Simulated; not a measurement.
# Which axis? Three views of LiB

LiB in the hexagonal space group P6₃/mmc; a = 3.920 Å and c = 3.079 Å. Cell and atoms were relaxed with LDA.

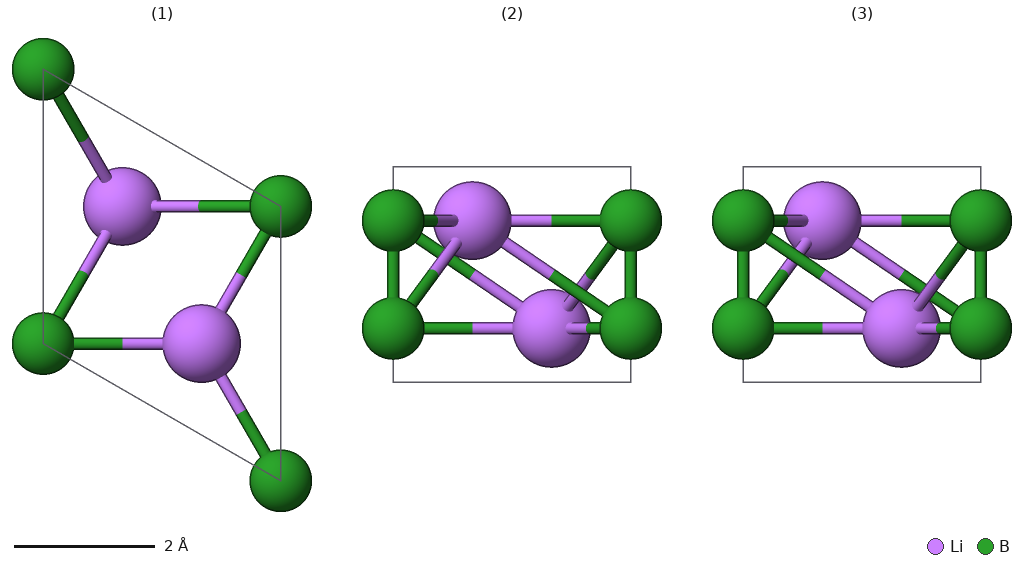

## Exercises

1. Which panel looks down c?

## Answers

1. Panel (1). Down c the outline of a hexagonal cell is a rhombus with angles of 60° and 120°, 3.92 Å on a side. The other two show rectangles of 3.39 by 3.08 Å, since a and b make an angle of 120° and so one of them is seen foreshortened.

Atoms that lie behind one another merge in such a view: the 10 balls drawn show at 6 places down a, 6 places down b and 6 places down c.

The structure is taken as given: this run doesn't tell whether it is the form that the compound takes at room conditions.

Run time: 3.8 s on 1 thread of AMD EPYC 9R45 (Zen 5), shared host (cell relaxation, LDA, LiB, 4 atoms, k-mesh 11×11×12, cutoff 420 eV).
